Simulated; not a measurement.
**Single-point calculation of C22H29IO**

- system: C22H29IO, SMILES CCC(CC(C)c1ccc(I)cc1)c1ccc(OC(C)(C)C)cc1
- method: RKS B3LYP5/def2-mTZVP

The geometry comes from this level: PBE-D4/def2-SVP. Figures and captions count atoms from 1; the log counts them from 0 in places.

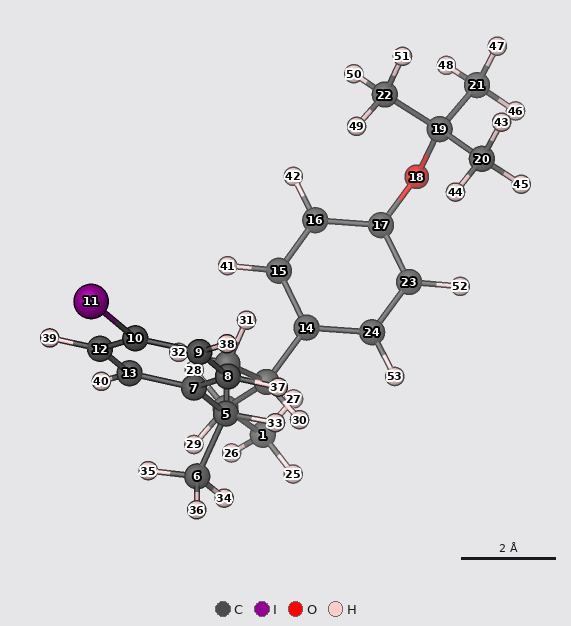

**Figure 1.** The structure as given in the input (ball-and-stick view, seen at a tilt; atoms are numbered from 1 in the order of the input).

Input:
```yaml
crystal:
  periodic: [false, false, false]
  atoms:
    - {symbol: C, position_ang: [0.765852, -3.632660, -2.074490]}
    - {symbol: C, position_ang: [1.343896, -2.915901, -0.855627]}
    - {symbol: C, position_ang: [1.130724, -1.384565, -0.867650]}
    - {symbol: C, position_ang: [1.900939, -0.673516, 0.279038]}
    - {symbol: C, position_ang: [3.258796, -0.056211, -0.129393]}
    - {symbol: C, position_ang: [4.279512, -1.080267, -0.651317]}
    - {symbol: C, position_ang: [3.830822, 0.767780, 1.013160]}
    - {symbol: C, position_ang: [3.934912, 2.167827, 0.910852]}
    - {symbol: C, position_ang: [4.450006, 2.947379, 1.958134]}
    - {symbol: C, position_ang: [4.869959, 2.313814, 3.136328]}
    - {symbol: I, position_ang: [5.655426, 3.473755, 4.730880]}
    - {symbol: C, position_ang: [4.777403, 0.919601, 3.271894]}
    - {symbol: C, position_ang: [4.260026, 0.161729, 2.211870]}
    - {symbol: C, position_ang: [-0.348658, -1.034559, -0.845706]}
    - {symbol: C, position_ang: [-1.147328, -1.332753, 0.278650]}
    - {symbol: C, position_ang: [-2.507575, -1.003304, 0.313595]}
    - {symbol: C, position_ang: [-3.111055, -0.356188, -0.783940]}
    - {symbol: O, position_ang: [-4.455904, -0.082562, -0.778062]}
    - {symbol: C, position_ang: [-4.925342, 1.203248, -0.260074]}
    - {symbol: C, position_ang: [-4.341010, 2.360281, -1.081435]}
    - {symbol: C, position_ang: [-6.441998, 1.118485, -0.439088]}
    - {symbol: C, position_ang: [-4.557828, 1.355501, 1.222216]}
    - {symbol: C, position_ang: [-2.331252, -0.074697, -1.921261]}
    - {symbol: C, position_ang: [-0.969825, -0.410926, -1.944117]}
    - {symbol: H, position_ang: [1.229277, -3.263892, -3.014123]}
    - {symbol: H, position_ang: [0.940686, -4.726264, -2.023556]}
    - {symbol: H, position_ang: [-0.327613, -3.467885, -2.159941]}
    - {symbol: H, position_ang: [0.890132, -3.325095, 0.074418]}
    - {symbol: H, position_ang: [2.430782, -3.127911, -0.774853]}
    - {symbol: H, position_ang: [1.532435, -1.001391, -1.833356]}
    - {symbol: H, position_ang: [1.275238, 0.146028, 0.687508]}
    - {symbol: H, position_ang: [2.056052, -1.381807, 1.123419]}
    - {symbol: H, position_ang: [3.046857, 0.654213, -0.959567]}
    - {symbol: H, position_ang: [3.909823, -1.594694, -1.560938]}
    - {symbol: H, position_ang: [4.501359, -1.858962, 0.107680]}
    - {symbol: H, position_ang: [5.235759, -0.584087, -0.911509]}
    - {symbol: H, position_ang: [3.604456, 2.666846, -0.014551]}
    - {symbol: H, position_ang: [4.523003, 4.039129, 1.852012]}
    - {symbol: H, position_ang: [5.105952, 0.425349, 4.197297]}
    - {symbol: H, position_ang: [4.193250, -0.931457, 2.329608]}
    - {symbol: H, position_ang: [-0.696735, -1.834103, 1.150288]}
    - {symbol: H, position_ang: [-3.126025, -1.254880, 1.186995]}
    - {symbol: H, position_ang: [-4.753091, 3.326729, -0.728132]}
    - {symbol: H, position_ang: [-3.237963, 2.406912, -0.986161]}
    - {symbol: H, position_ang: [-4.595566, 2.246899, -2.154184]}
    - {symbol: H, position_ang: [-6.693520, 0.974651, -1.508375]}
    - {symbol: H, position_ang: [-6.932649, 2.044075, -0.079186]}
    - {symbol: H, position_ang: [-6.846411, 0.257402, 0.128676]}
    - {symbol: H, position_ang: [-3.459597, 1.387284, 1.366127]}
    - {symbol: H, position_ang: [-4.965265, 0.512320, 1.815055]}
    - {symbol: H, position_ang: [-4.979305, 2.297812, 1.626099]}
    - {symbol: H, position_ang: [-2.810597, 0.398733, -2.790081]}
    - {symbol: H, position_ang: [-0.371210, -0.183256, -2.841158]}
basis:
  gaussian: {orbitals: def2-mTZVP, fitting: {mean_field: def2-universal-jkfit}}
hamiltonian: {xc: {name: B3LYP5}}
output: {forces: true}
```

Run as:
```bash
dft run in.yaml --threads 8 --pin off --events-out ev --progress --plain --max-ram 19148MiB
```

The program's output:
```
Functional definition: B3LYP5
  name "B3LYP5"
  cite "Stephens, Devlin, Chabalowski & Frisch, J. Phys. Chem. 98, 11623 (1994) doi:10.1021/j100096a001"
  cite "Becke, Phys. Rev. A 38, 3098 (1988) doi:10.1103/PhysRevA.38.3098"
  cite "Lee, Yang & Parr, Phys. Rev. B 37, 785 (1988) doi:10.1103/PhysRevB.37.785"
  cite "Vosko, Wilk & Nusair, Can. J. Phys. 58, 1200 (1980) doi:10.1139/p80-159"
  parameter a0 = 0.2
  parameter ax = 0.72
  parameter ac = 0.81
  exchange = (1 - a0 - ax)*slater_x + ax*b88_x + a0*exact_x
  correlation = (1 - ac)*vwn5_c + ac*lyp_c
2467 factors; integrals over basis functions are off by at most 8.7e-1 eV
mean field evaluation 1: about -33373.7815 eV, gradient 1.4e2 eV
mean field evaluation 2: about -33281.3661 eV, gradient 2.1e2 eV
mean field evaluation 4: about -33422.1993 eV, gradient 2.3e1 eV
mean field evaluation 8: about -33423.5710 eV, gradient 4.7e-1 eV
mean field evaluation 16: about -33423.5727 eV, gradient 1.1e-3 eV
mean field -33423.57274424 eV, -1228.2936430394 hartree, gradient 5.0e-5 eV, S^2 0.000000; 0 other end points of the search recorded, 0 dependent functions left out
the calculation of the forces begins
reference -33423.57340849 eV, -1228.2936674503 hartree; 97, 97 occupied and 468, 468 virtual orbitals, 2467 factors
Total energy: -33423.57340849 eV, -1228.2936674503 hartree
Atom 0 at     0.765852    -3.632660    -2.074490 Å, force    -0.214354    -0.207765    -0.393626 eV/Å
Atom 1 at     1.343896    -2.915901    -0.855627 Å, force     0.267221    -0.243861     0.447615 eV/Å
Atom 2 at     1.130724    -1.384565    -0.867650 Å, force     0.105894     0.151908    -0.415758 eV/Å
Atom 3 at     1.900939    -0.673516     0.279038 Å, force    -0.160817     0.042469     0.501589 eV/Å
Atom 4 at     3.258796    -0.056211    -0.129393 Å, force    -0.070432     0.303477    -0.316491 eV/Å
Atom 5 at     4.279512    -1.080267    -0.651317 Å, force     0.323332    -0.319250    -0.168694 eV/Å
Atom 6 at     3.830822     0.767780     1.013160 Å, force     0.184182     0.263671     0.379566 eV/Å
Atom 7 at     3.934912     2.167827     0.910852 Å, force    -0.001749    -0.018199    -0.015852 eV/Å
Atom 8 at     4.450006     2.947379     1.958134 Å, force     0.020079    -0.068588     0.058339 eV/Å
Atom 9 at     4.869959     2.313814     3.136328 Å, force    -0.217795    -0.304869    -0.447734 eV/Å
Atom 10 at     5.655426     3.473755     4.730880 Å, force     0.016505     0.024766     0.037098 eV/Å
Atom 11 at     4.777403     0.919601     3.271894 Å, force    -0.017802     0.060076    -0.050820 eV/Å
Atom 12 at     4.260026     0.161729     2.211870 Å, force     0.025372     0.005332     0.034380 eV/Å
Atom 13 at    -0.348658    -1.034559    -0.845706 Å, force    -0.486523     0.106728     0.014722 eV/Å
Atom 14 at    -1.147328    -1.332753     0.278650 Å, force    -0.047140     0.016436    -0.022221 eV/Å
Atom 15 at    -2.507575    -1.003304     0.313595 Å, force    -0.026310     0.008047    -0.083105 eV/Å
Atom 16 at    -3.111055    -0.356188    -0.783940 Å, force     0.788503    -0.205942    -0.046684 eV/Å
Atom 17 at    -4.455904    -0.082562    -0.778062 Å, force    -0.094431    -0.022215    -0.015559 eV/Å
Atom 18 at    -4.925342     1.203248    -0.260074 Å, force    -0.070244     0.232756     0.093665 eV/Å
Atom 19 at    -4.341010     2.360281    -1.081435 Å, force     0.157796     0.305672    -0.218096 eV/Å
Atom 20 at    -6.441998     1.118485    -0.439088 Å, force    -0.363424    -0.074128    -0.065840 eV/Å
Atom 21 at    -4.557828     1.355501     1.222216 Å, force     0.099623     0.039304     0.391632 eV/Å
Atom 22 at    -2.331252    -0.074697    -1.921261 Å, force    -0.071528    -0.049231     0.078521 eV/Å
Atom 23 at    -0.969825    -0.410926    -1.944117 Å, force     0.026218    -0.008701     0.048283 eV/Å
Atom 24 at     1.229277    -3.263892    -3.014123 Å, force    -0.209645    -0.186040     0.441773 eV/Å
Atom 25 at     0.940686    -4.726264    -2.023556 Å, force    -0.074164     0.520704    -0.010588 eV/Å
Atom 26 at    -0.327613    -3.467885    -2.159941 Å, force     0.559612    -0.110828     0.039926 eV/Å
Atom 27 at     0.890132    -3.325095     0.074418 Å, force     0.211580     0.166326    -0.466573 eV/Å
Atom 28 at     2.430782    -3.127911    -0.774853 Å, force    -0.545750     0.080296    -0.060472 eV/Å
Atom 29 at     1.532435    -1.001391    -1.833356 Å, force    -0.182948    -0.184194     0.450408 eV/Å
Atom 30 at     1.275238     0.146028     0.687508 Å, force     0.311962    -0.404853    -0.202687 eV/Å
Atom 31 at     2.056052    -1.381807     1.123419 Å, force    -0.078949     0.330458    -0.412415 eV/Å
Atom 32 at     3.046857     0.654213    -0.959567 Å, force     0.108494    -0.337227     0.371564 eV/Å
Atom 33 at     3.909823    -1.594694    -1.560938 Å, force     0.199197     0.266099     0.454037 eV/Å
Atom 34 at     4.501359    -1.858962     0.107680 Å, force    -0.095050     0.376058    -0.388413 eV/Å
Atom 35 at     5.235759    -0.584087    -0.911509 Å, force    -0.457967    -0.240307     0.121687 eV/Å
Atom 36 at     3.604456     2.666846    -0.014551 Å, force     0.177398    -0.245457     0.488759 eV/Å
Atom 37 at     4.523003     4.039129     1.852012 Å, force    -0.042988    -0.586680     0.051868 eV/Å
Atom 38 at     5.105952     0.425349     4.197297 Å, force    -0.175918     0.258843    -0.500467 eV/Å
Atom 39 at     4.193250    -0.931457     2.329608 Å, force     0.042131     0.588030    -0.049485 eV/Å
Atom 40 at    -0.696735    -1.834103     1.150288 Å, force    -0.253830     0.267611    -0.450879 eV/Å
Atom 41 at    -3.126025    -1.254880     1.186995 Å, force     0.338367     0.117544    -0.442648 eV/Å
Atom 42 at    -4.753091     3.326729    -0.728132 Å, force     0.193425    -0.462510    -0.171888 eV/Å
Atom 43 at    -3.237963     2.406912    -0.986161 Å, force    -0.571136     0.003421    -0.054069 eV/Å
Atom 44 at    -4.595566     2.246899    -2.154184 Å, force     0.124169     0.068235     0.524697 eV/Å
Atom 45 at    -6.693520     0.974651    -1.508375 Å, force     0.096314     0.081111     0.528791 eV/Å
Atom 46 at    -6.932649     2.044075    -0.079186 Å, force     0.220614    -0.445354    -0.174998 eV/Å
Atom 47 at    -6.846411     0.257402     0.128676 Å, force     0.171542     0.434615    -0.277799 eV/Å
Atom 48 at    -3.459597     1.387284     1.366127 Å, force    -0.571290    -0.001328    -0.052041 eV/Å
Atom 49 at    -4.965265     0.512320     1.815055 Å, force     0.198439     0.421377    -0.280269 eV/Å
Atom 50 at    -4.979305     2.297812     1.626099 Å, force     0.197073    -0.452664    -0.192556 eV/Å
Atom 51 at    -2.810597     0.398733    -2.790081 Å, force     0.268357    -0.247729     0.435749 eV/Å
Atom 52 at    -0.371210    -0.183256    -2.841158 Å, force    -0.331215    -0.113451     0.454057 eV/Å
Dipole moment:    -0.106100    -0.001335    -0.208742 e Å
```

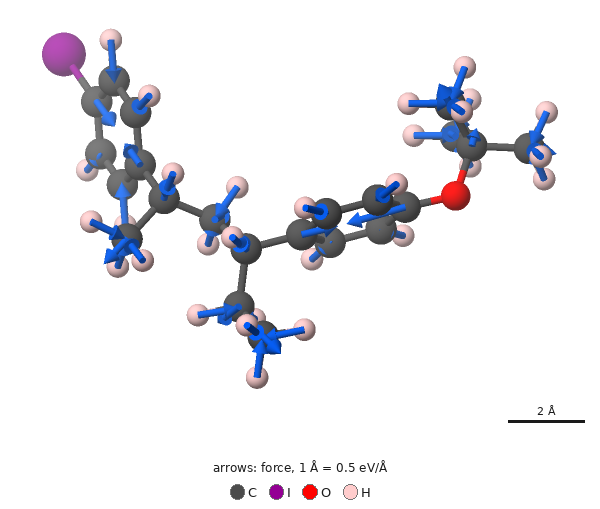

**Figure 2.** Forces on the atoms as blue arrows (ball-and-stick view, seen at a tilt); the smallest are left out. The largest act on C17 (0.82 eV/Å); H38, H39, H40 (0.59 eV/Å); C10 (0.58 eV/Å); H41 (0.58 eV/Å), among others. Atoms are counted from 1 in the order of the input and aren't labelled in the picture. The geometry is not a stationary point of this energy.

Key numbers:

| quantity | value |
| --- | --- |
| outcome | converged |
| total energy | −33423.5734 eV |
| SCF solution under orbital rotations | stable |
| largest force (length of the vector) | 0.816 eV/Å |
| dipole moment | 1.12 D |
| hardware | 8 threads of AMD EPYC, 180 GiB of memory available, shared host |
| wall time | 60 s (CPU time 7.5 min) |
| peak memory | 3.8 GiB |
